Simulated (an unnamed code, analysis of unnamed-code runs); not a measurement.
## H_i (antibonding, by As) in AlAs (F-43m), charge 0

Aim: the structure, spin and electronic states of H_i (antibonding, by As) in AlAs (F-43m) with charge 0. The model is a cell of 54 host atoms with 1 H put in.

Method: plane-wave PAW DFT, PBE; relaxation and single points of a defect supercell, in the unnamed code.

### 1. The structure

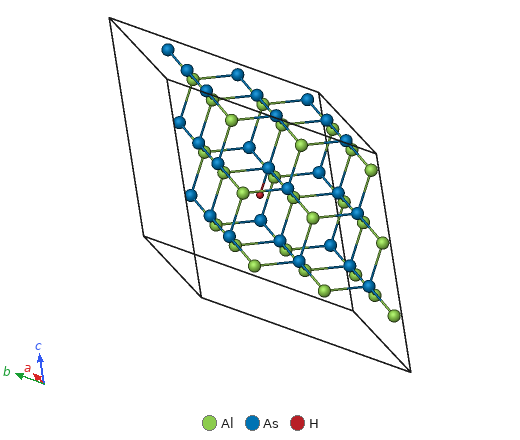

The cell as given, from a free direction (aluminium green, arsenic blue, hydrogen red).

The cell holds 55 atoms: 27 Al, 27 As and 1 H. Its edges and angles: a = 12.150 Å, b = 12.150 Å, c = 12.150 Å, α = 60.0°, β = 60.0°, γ = 60.0°. It derives from AlAs (space group F-43m). Nearest the centre at fractional (0.469, 0.469, 0.261): H55 at 0.00 Å, As28 at 1.54 Å, Al33 at 2.45 Å, Al45 at 2.45 Å, Al27 at 2.45 Å, As32 at 2.93 Å, As44 at 2.93 Å, As26 at 2.93 Å.

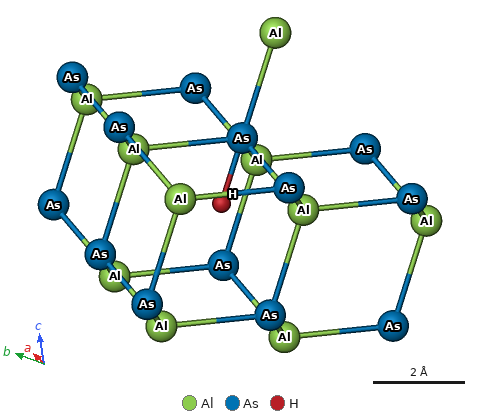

The atoms within 5 Å of the centre.

Coordinates:

```xyz
55
Lattice="0.0000 8.5915 8.5915 8.5915 0.0000 8.5915 8.5915 8.5915 0.0000" Properties=species:S:1:pos:R:3 pbc="T T T"
Al    0.0000    0.0000    0.0000
As    1.4319    1.4319    1.4319
Al    2.8638    2.8638    0.0000
As    4.2957    4.2957    1.4319
Al    5.7276    5.7276    0.0000
As    7.1596    7.1596    1.4319
Al    2.8638    0.0000    2.8638
As    4.2957    1.4319    4.2957
Al    5.7276    2.8638    2.8638
As    7.1596    4.2957    4.2957
Al    8.5915    5.7276    2.8638
As   10.0234    7.1596    4.2957
Al    5.7276    0.0000    5.7276
As    7.1596    1.4319    7.1596
Al    8.5915    2.8638    5.7276
As   10.0234    4.2957    7.1596
Al   11.4553    5.7276    5.7276
As   12.8872    7.1596    7.1596
Al    0.0000    2.8638    2.8638
As    1.4319    4.2957    4.2957
Al    2.8638    5.7276    2.8638
As    4.2957    7.1596    4.2957
Al    5.7276    8.5915    2.8638
As    7.1596   10.0234    4.2957
Al    2.8638    2.8638    5.7276
As    4.2957    4.2957    7.1596
Al    5.7276    5.7276    5.7276
As    7.1596    7.1596    7.1596
Al    8.5915    8.5915    5.7276
As   10.0234   10.0234    7.1596
Al    5.7276    2.8638    8.5915
As    7.1596    4.2957   10.0234
Al    8.5915    5.7276    8.5915
As   10.0234    7.1596   10.0234
Al   11.4553    8.5915    8.5915
As   12.8872   10.0234   10.0234
Al    0.0000    5.7276    5.7276
As    1.4319    7.1596    7.1596
Al    2.8638    8.5915    5.7276
As    4.2957   10.0234    7.1596
Al    5.7276   11.4553    5.7276
As    7.1596   12.8872    7.1596
Al    2.8638    5.7276    8.5915
As    4.2957    7.1596   10.0234
Al    5.7276    8.5915    8.5915
As    7.1596   10.0234   10.0234
Al    8.5915   11.4553    8.5915
As   10.0234   12.8872   10.0234
Al    5.7276    5.7276   11.4553
As    7.1596    7.1596   12.8872
Al    8.5915    8.5915   11.4553
As   10.0234   10.0234   12.8872
Al   11.4553   11.4553   11.4553
As   12.8872   12.8872   12.8872
H     6.2682    6.2682    8.0510
```

Known beforehand: the electronic dielectric constant, 9.51, and the static one, 11.54, computed on the host (DFPT, PBEsol, on the r2SCAN cell), and a cell off the functional's own equilibrium shifts the ionic part.

The cell's shortest repeat is 12.2 Å.

The run is spin-polarised, with the moment locked to 1 μB.

### 2. Geometry, PBE

Each atom starts 0.05 Å or so off its site in a random direction: a symmetric start keeps its symmetry, and would miss off-centre moves and Jahn–Teller distortions. Forces are taken at the zone centre alone. The electron count is odd, so at least one spin is unpaired; this run locks the moment at 1 μB.

q0_M1.relax_smeared/input.yaml

```yaml
crystal:
  lattice:
    - [0.0, 2.86382453, 2.86382453]
    - [2.86382453, 0.0, 2.86382453]
    - [2.86382453, 2.86382453, 0.0]
  atoms:
    - { symbol: Al, position: [0.0, 0.0, 0.0] }
    - { symbol: As, position: [0.25, 0.25, 0.25] }
  supercell: [3, 3, 3]
  defects:
    - { interstitial: { symbol: H, position: [0.468545, 0.468545, 0.261033] } }
basis:
  ecutwfc: 420
  xc_grid: 2
hamiltonian:
  xc: pbe
  pseudopotentials: { kind: paw, paw: { folder: soft_1 } }
kpoints:
  mp_grid: { grid: [1, 1, 1] }
magnetization:
  spin_polarized: true
  initial_magnetization: 1
  spin_locking: { lock_magnetization: hard }
scf:
  occupations: { method: fermi_dirac, width: 0.01 }
  max_iter: 60
output:
  forces: true
  charged_corrections: { epsilon: 9.51, static_epsilon: 11.54 }
relax:
  f_tol: 0.01
  max_steps: 80
  random_displacement: { amplitude: 0.05, seed: 6105 }
checkpoint:
  write: "../q0_M1.relax_smeared.run"
  compress: false
  write_wavefunctions: true
  write_every: 100000
```

Command:

```sh
$ dft run input.yaml --threads 4 --pin off --max-ram 7536MiB --backend cpu --events-out ev --progress --plain --runs-dir out
```

Numbers of over 12 decimals in the logs are rounded to 6 here.

The log of the run:

```text
[... repeated set-up lines and file paths are left out, and long positions are rounded to six places ...]
Engine: dft, aarch64-unknown-linux-gnu
Pseudopotentials: kind: paw
Pseudopotential: Al, paw, valence charge 3, recommended cutoff 420 eV (normal), soft_1/Al.paw
Pseudopotential: As, paw, valence charge 15, recommended cutoff 420 eV (normal), soft_1/As.paw
Pseudopotential: H, paw, valence charge 1, recommended cutoff 420 eV (normal), soft_1/H.paw
Functional definition: PBE
  parameter kappa = 0.804
  parameter beta = 0.066725
  exchange = pbe_x(kappa = kappa, mu = beta*pi^2/3)
  correlation = pbe_c(beta = beta)
Crystal: 55 atoms, lattice volume = 1268.332 Å³
Basis set: ecut = 420 eV, 24933 PW (Γ), exchange–correlation on 180×180×180 points (8 copies of the dense FFT grid, shifted against one another)
Bands: 299, of which v1, the nominal top of the filled ones, is band 244 counted from 1 (243 counted from 0)
Symmetry: 1 space group operations
k-points: 1
Non-local potential: Al, projectors of the file, l = 0: 2, l = 1: 2, l = 2: 1
Non-local potential: As, projectors of the file, l = 0: 2, l = 1: 2, l = 2: 3, l = 3: 1
Non-local potential: H, projectors of the file, l = 0: 2, l = 1: 1
PAW form: soft (Blöchl's): semilocal exchange-correlation on the pseudo side does not see the compensation charge
PAW one-centre angular grid: Al, 110 points (default); XC on 64 Gauss nodes
PAW one-centre angular grid: As, 590 points (default); XC on 64 Gauss nodes
PAW one-centre angular grid: H, 110 points (default); XC on 64 Gauss nodes
Initial density: superposition of atomic densities (chi_scale 0.1, normalization cell)
Starting moments: Σ|m| = 1 μB on 55 of 55 sites
Initial wavefunctions: pseudopotential atomic-orbital guess
Functional: x = pbe(κ = 0.804, μ = 0.219515), c = pbe(β = 0.066725)
SCF iter   1: F=—  HF=-145663.790147 eV  |F-HF|=—  |Δ(HF+E_count)|=         —  Δρ=2.09e-2 (↑2.09e-2 ↓2.06e-2)  dr2=3.06e1  dr2_m=5.95e-2  M=1.000 μB ∫|m|=1.019 μB  β_m=0.30  ethr=3.10e-3  ⟨swp⟩=6.0  Hψ=2176  notcnv=0  defer=20
preconditioner: auto → Resta (q_TF=auto, 2.326 Å⁻¹)  ε∞=4.4  [insulator: Δε(μ)=0.554 eV  Ē_g=8.290 eV  σ=0.010 eV  W_gap=1.00  n_scr=282 (ndim 8)  ℏωp=15.4 eV  f_vac=0.000  D(μ)=0.00/eV (n_scr^D=0)  ε∞_Penn≈4.4]
spin=Collinear: Resta preconditioning applied to the charge; magnetization (m = ρ↑ − ρ↓) channel mixes plain (no charge-response kernel on spin).
SCF iter   2: F=—  HF=-145660.083758 eV  |F-HF|=—  |Δ(HF+E_count)|=    3.71e0  Δρ=1.55e-2 (↑1.55e-2 ↓1.54e-2)  dr2=1.61e1  dr2_m=3.24e-2  M=1.000 μB ∫|m|=1.028 μB  β_m=0.65  ethr=3.10e-3  ⟨swp⟩=2.0  Hψ=702  notcnv=0  defer=79
SCF iter   3: F=—  HF=-145656.456738 eV  |F-HF|=—  |Δ(HF+E_count)|=    3.63e0  Δρ=2.51e-3 (↑2.50e-3 ↓2.51e-3)  dr2=3.93e-1  dr2_m=3.06e-4  M=1.000 μB ∫|m|=1.094 μB  β_m=0.63  ethr=3.10e-3  ⟨swp⟩=5.0  Hψ=745  notcnv=0  defer=79
SCF iter   4: F=—  HF=-145656.442339 eV  |F-HF|=—  |Δ(HF+E_count)|=   1.44e-2  Δρ=1.26e-3 (↑1.26e-3 ↓1.25e-3)  dr2=9.03e-2  dr2_m=7.09e-5  M=1.000 μB ∫|m|=1.108 μB  β_m=0.77  ethr=8.07e-5  ⟨swp⟩=2.5  Hψ=1190  notcnv=0  defer=97
SCF iter   5: F=—  HF=-145656.516839 eV  |F-HF|=—  |Δ(HF+E_count)|=   7.45e-2  Δρ=2.90e-4 (↑2.90e-4 ↓2.90e-4)  dr2=6.92e-3  dr2_m=1.96e-6  M=1.000 μB ∫|m|=1.113 μB  β_m=0.89  ethr=1.86e-5  ⟨swp⟩=3.5  Hψ=746  notcnv=0  defer=97
SCF iter   6: F=—  HF=-145656.529110 eV  |F-HF|=—  |Δ(HF+E_count)|=   1.23e-2  Δρ=7.72e-5 (↑7.72e-5 ↓7.65e-5)  dr2=3.84e-4  dr2_m=4.31e-7  M=1.000 μB ∫|m|=1.114 μB  β_m=0.94  ethr=1.42e-6  ⟨swp⟩=2.0  Hψ=732  notcnv=0  defer=97
SCF iter   7: F=—  HF=-145656.530195 eV  |F-HF|=—  |Δ(HF+E_count)|=   1.08e-3  Δρ=1.73e-5 (↑1.73e-5 ↓1.69e-5)  dr2=3.19e-5  dr2_m=2.15e-8  M=1.000 μB ∫|m|=1.113 μB  β_m=0.83  ethr=7.89e-8  ⟨swp⟩=2.0  Hψ=1050  notcnv=0  defer=97
SCF iter   8: F=—  HF=-145656.530194 eV  |F-HF|=—  |Δ(HF+E_count)|=   1.45e-6  Δρ=6.40e-6 (↑6.25e-6 ↓6.40e-6)  dr2=2.27e-6  dr2_m=7.15e-9  M=1.000 μB ∫|m|=1.113 μB  β_m=0.78  ethr=5.13e-10  ⟨swp⟩=2.5  Hψ=2082  notcnv=0
SCF iter   9: F=-145656.530197 eV  HF=-145656.530196 eV  |F-HF|=8.62e-7  |Δ(HF+E_count)|=   2.24e-6  Δρ=2.39e-6 (↑2.37e-6 ↓2.39e-6)  dr2=4.56e-7  dr2_m=1.06e-9  M=1.000 μB ∫|m|=1.113 μB  ethr=4.66e-10  ⟨swp⟩=4.0  Hψ=1628  notcnv=0
SCF 1 converged in 9 iterations: F = -145656.530197 eV  dr2 = 4.56e-7
  greatest PAW one-centre occupation: 0.999 electrons in one spin orbital (limit 2), on the As atom at site 27 (counted from 0), in its partial waves of l = 2
relax step   1: F+E_penalty+E_count = -145656.53019670 eV  Δ(F+E_penalty+E_count) = +0.000e0 eV  max|allowed force component| = 1.576e0 eV/Å  Δτ_max = 0.0000 Å  (9 SCF iters, dr2 threshold 2.50e-6 eV, accepted)
[... the SCF cycles and remarks between the steps are left out from here to the last step ...]
relax step   2: F+E_penalty+E_count = -145657.54684024 eV  Δ(F+E_penalty+E_count) = -1.017e0 eV  max|allowed force component| = 5.533e-1 eV/Å  Δτ_max = 0.1947 Å  (6 SCF iters, dr2 threshold 1.00e-4 eV, accepted)
relax step   3: F+E_penalty+E_count = -145657.67907332 eV  Δ(F+E_penalty+E_count) = -1.322e-1 eV  max|allowed force component| = 2.309e-1 eV/Å  Δτ_max = 0.2000 Å  (6 SCF iters, dr2 threshold 1.91e-5 eV, accepted)
relax step   4: F+E_penalty+E_count = -145657.70251904 eV  Δ(F+E_penalty+E_count) = -2.345e-2 eV  max|allowed force component| = 1.168e-1 eV/Å  Δτ_max = 0.1415 Å  (7 SCF iters, dr2 threshold 6.57e-6 eV, accepted)
relax step   5: F+E_penalty+E_count = -145657.71135731 eV  Δ(F+E_penalty+E_count) = -8.838e-3 eV  max|allowed force component| = 2.036e-2 eV/Å  Δτ_max = 0.0678 Å  (6 SCF iters, dr2 threshold 2.38e-6 eV, accepted)
SCF iter   1: F=—  HF=-145657.711398 eV  |F-HF|=—  |Δ(HF+E_count)|=         —  Δρ=9.39e-5 (↑9.04e-5 ↓9.39e-5)  dr2=3.54e-4  dr2_m=8.82e-6  M=1.000 μB ∫|m|=1.120 μB  β_m=0.30  ethr=5.14e-7  ⟨swp⟩=5.0  Hψ=1476  notcnv=0  defer=96
SCF iter   2: F=—  HF=-145657.711383 eV  |F-HF|=—  |Δ(HF+E_count)|=   1.51e-5  Δρ=6.85e-5 (↑6.62e-5 ↓6.85e-5)  dr2=1.91e-4  dr2_m=4.83e-6  M=1.000 μB ∫|m|=1.120 μB  β_m=0.65  ethr=7.27e-8  ⟨swp⟩=2.0  Hψ=728  notcnv=0  defer=96
SCF iter   3: F=—  HF=-145657.711361 eV  |F-HF|=—  |Δ(HF+E_count)|=   2.23e-5  Δρ=6.85e-6 (↑6.85e-6 ↓6.35e-6)  dr2=2.10e-6  dr2_m=5.32e-8  M=1.000 μB ∫|m|=1.120 μB  β_m=0.71  ethr=3.92e-8  ⟨swp⟩=2.0  Hψ=989  notcnv=0  defer=96
SCF iter   4: F=—  HF=-145657.711680 eV  |F-HF|=—  |Δ(HF+E_count)|=   3.19e-4  Δρ=2.78e-6 (↑2.78e-6 ↓2.36e-6)  dr2=3.71e-7  dr2_m=8.23e-9  M=1.000 μB ∫|m|=1.120 μB  β_m=0.71  ethr=4.31e-10  ⟨swp⟩=2.5  Hψ=990  notcnv=0  defer=96
iter 5 did not close the SCF: its close was put off for a magnetic moment that had not settled (scf_convergence_deferred on its scf_iter line)
SCF iter   5: F=-145657.711680 eV  HF=-145657.711680 eV  |F-HF|=3.04e-8  |Δ(HF+E_count)|=   8.44e-8  Δρ=1.02e-6 (↑1.02e-6 ↓9.04e-7)  dr2=5.18e-8  dr2_m=1.38e-9  M=1.000 μB ∫|m|=1.120 μB  β_m=0.83  ethr=2.05e-11  ⟨swp⟩=4.0  Hψ=2067  notcnv=0
SCF iter   6: F=-145657.711680 eV  HF=-145657.711680 eV  |F-HF|=3.99e-9  |Δ(HF+E_count)|=   4.08e-8  Δρ=2.62e-7 (↑2.62e-7 ↓2.58e-7)  dr2=4.26e-9  dr2_m=4.01e-11  M=1.000 μB ∫|m|=1.120 μB  ethr=1.06e-11  ⟨swp⟩=1.5  Hψ=1596  notcnv=0
SCF 6 converged in 6 iterations: F = -145657.711680 eV  dr2 = 4.26e-9
relax step   6: F+E_penalty+E_count = -145657.71168001 eV  Δ(F+E_penalty+E_count) = -3.227e-4 eV  max|allowed force component| = 5.802e-3 eV/Å  Δτ_max = 0.0090 Å  (6 SCF iters, accepted)
NSCF: frozen V_eff on 1 k-points
the band table was solved once a step of the walk had ended and its energy, with any forces and stress, was formed, with the checks that follow a solve (2376 applications of the Hamiltonian). They found nothing against the state; [...]
SCF converged after 6 iterations
Stability checked in part: among states of this total moment the steps that led to this state did not find it unstable. No probe was made; neither looks for a lower state of another moment (fixed_total_moment; see scf.lower_state_search)
Magnetization: 1.0000 μB (244.0000 up, 243.0000 down)
Absolute magnetization: 1.1249 μB (∫|ρ↑−ρ↓|, with the PAW one-centre terms)
Spin contamination: 0.0040 ħ² per cell (⟨S²⟩ above its minimum at these occupations)
Per-site moments (μB) at R_I (Å): [(-8.279021658566955e-5, 1.022305), (0.00110329, 1.020728), (0.000180397, 1.021332), [... 52 left out ...]
Free energy (F): -145657.711680 eV
Harris-Foulkes:  -145657.711680 eV  (|F-HF|=3.99e-9)
Internal energy: -145657.711680 eV  (E = F + TS)
E sigma→0 (E₀):  -145657.711680 eV
Fermi energy:    6.892092 (↑ 7.093806, ↓ 6.524861) eV
--- Per-component energies (eV) ---
  E_band       = -7383.454176
  E_kinetic    = 3288.995139
  E_local      = -65146.701913  (includes V_loc(G=0)·N_el)
  E_nonlocal   = -10351.165995
  E_hartree    = 35378.229976
  E_xc         = -2929.285564
  E_vxc        = -2793.237627  (∫ρ·V_xc dr)
  E_paw        = -67044.077009  (= ΣΔE_a)
  E_vpaw       = -3137.803359  (= ΣTr[D̂ρ^β])
  E_aug_tail   = -0.001036  (compensation charges beyond the density's cutoff)
  E_ewald      = -38853.705277
  E_smearing   = -0.000000  (= −TS)
  E_closure    = 0.000000  (closes the sum)
  Σ components = -145657.711680   (vs F -145657.711680, Δ=0.00e0)
--- Forces (eV/Å), atoms counted from 1 ---
  atom   1  Al     0.00054364     0.00044406    -0.00044486
  atom   2  As    -0.00008396    -0.00000426     0.00025504
  [... 23 atoms left out ...]
  atom  26  As     0.00000666    -0.00007905     0.00232861
  atom  27  Al    -0.00028248    -0.00021424    -0.00522504
  atom  28  As    -0.00229626    -0.00174286     0.00227876
  [... 3 atoms left out ...]
  atom  32  As    -0.00254741    -0.00005027     0.00013798
  atom  33  Al     0.00531156    -0.00036170     0.00019974
  [... 9 atoms left out ...]
  atom  43  Al     0.00107447    -0.00004198     0.00028175
  atom  44  As    -0.00010531    -0.00265620     0.00013478
  atom  45  Al    -0.00041289     0.00580155     0.00020697
  [... 3 atoms left out ...]
  atom  49  Al    -0.00016013    -0.00041545    -0.00127934
  [... 5 atoms left out ...]
  atom  55  H     -0.00133002    -0.00222831     0.00190326
  max |Σ_I F_I| component: 3.54e-6 eV/Å
--- Band table (eV) ---
  k-point 0 ↑: bands = ["-28.7199", "-28.6775", "-28.6775", "-28.6201", [... 291 left out ...] "10.9506", "11.9668", "11.9668", "11.9741"]
  k-point 0 ↓: bands = ["-28.7082", "-28.6733", "-28.6733", "-28.6048", [... 291 left out ...] "11.0982", "11.9811", "11.9811", "12.0108"]
--- Relaxed structure (6 steps of the walk, 6 accepted, 0 SCFs on fresh bases) ---
  F+E_penalty+E_count = -145657.71168001 eV   max|allowed force component| = 5.802e-3 eV/Å
  atoms:
    - { symbol: Al, position: [-0.000692, -0.000546, 0.002657] }
    - { symbol: As, position: [0.083470, 0.083605, 0.084153] }
    [... 23 atoms left out ...]
    - { symbol: As, position: [0.415813, 0.415949, 0.081385] }
    - { symbol: Al, position: [0.329917, 0.330053, 0.329756] }
    - { symbol: As, position: [0.431414, 0.431547, 0.372554] }
    [... 3 atoms left out ...]
    - { symbol: As, position: [0.415821, 0.753918, 0.081381] }
    - { symbol: Al, position: [0.329929, 0.677337, 0.329749] }
    [... 9 atoms left out ...]
    - { symbol: Al, position: [0.665363, 0.333035, 0.003183] }
    - { symbol: As, position: [0.753796, 0.415944, 0.081393] }
    - { symbol: Al, position: [0.677202, 0.330055, 0.329762] }
    [... 3 atoms left out ...]
    - { symbol: Al, position: [0.665376, 0.665497, 0.003175] }
    [... 5 atoms left out ...]
    - { symbol: H, position: [0.486025, 0.486050, 0.208872] }
```

It took 99 s on 4 threads of Arm Neoverse V2, shared host; peak memory 2.6 GiB.

Relaxation path:

| step | energy less that of the first step (eV) | largest force component (eV/Å) |
| --- | --- | --- |
| 1 | 0.0000 | 1.5759 |
| 2 | -1.0166 | 0.5533 |
| 3 | -1.1489 | 0.2309 |
| 4 | -1.1723 | 0.1168 |
| 5 | -1.1812 | 0.0204 |
| 6 | -1.1815 | 0.0058 |

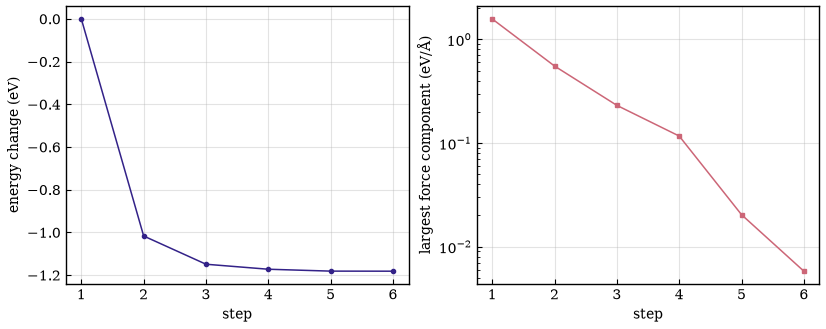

Energy and largest force along the relaxation.

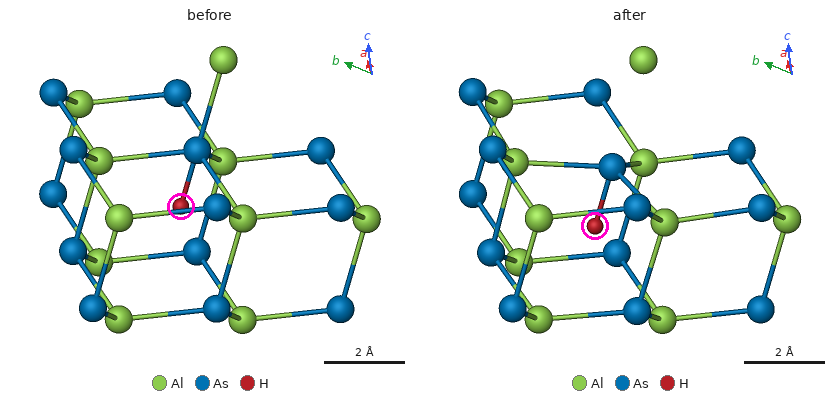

Before and after: the atoms that start within 5 Å of the centre. H55, which moves most, is ringed if it is among them. Bonds to atoms that aren't drawn are left out.

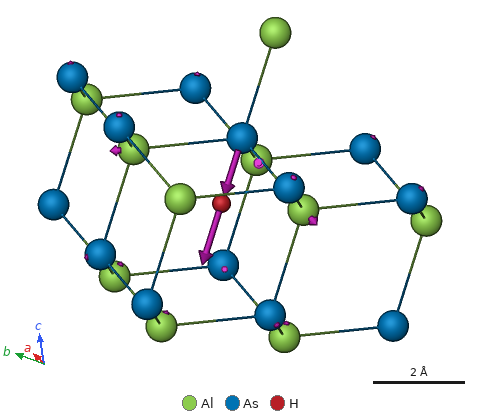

Displacements in the relaxation from the typed sites near the centre, exaggerated, the mean shift taken out; the longest in the cell stands for 0.51 Å.

The atoms that moved most (Å, from the sites as typed, ahead of the random displacement, the mean shift of all atoms taken out):

| atom | dx | dy | dz | length |
| --- | --- | --- | --- | --- |
| H55 | -0.297 | -0.296 | 0.296 | 0.514 |
| As28 | -0.250 | -0.250 | 0.250 | 0.434 |
| Al27 | -0.058 | -0.058 | -0.062 | 0.103 |
| Al33 | 0.062 | -0.058 | 0.058 | 0.103 |
| Al45 | -0.058 | 0.062 | 0.058 | 0.103 |
| As22 | 0.008 | 0.020 | -0.029 | 0.036 |
| As40 | 0.008 | 0.029 | -0.020 | 0.036 |
| As10 | 0.020 | 0.008 | -0.029 | 0.036 |

The largest force component ends at 0.0058 eV/Å, within the tolerance of 0.01 eV/Å. The energy fell by 1.18 eV, counted from the randomly displaced start.

Neighbours of H55 at the end:

| atom | distance (Å) |
| --- | --- |
| As28 | 1.624 |
| As44 | 2.687 |
| As26 | 2.687 |
| As32 | 2.688 |
| Al45 | 2.715 |
| Al27 | 2.715 |
| Al33 | 2.716 |
| Al43 | 3.098 |
| Al49 | 3.099 |
| Al31 | 3.099 |

[end of part 1 of 2]

[Logs are printed without paths, hosts, clocks, repeated set-up lines and the standing remarks that a program may print on its own settings, such as how far it seeks lower states.]

[Hosts, paths, dates, database ids (printed as entryN), source tags and the programs' standing remarks are cut or masked in the printed files.]

[A defect's name tells the site on which it was built; relaxed atoms can leave that site.]

[For some hosts the program warned that the k-mesh of the response run may be too coarse for force constants and the static dielectric constant; such warnings are not shown here.]
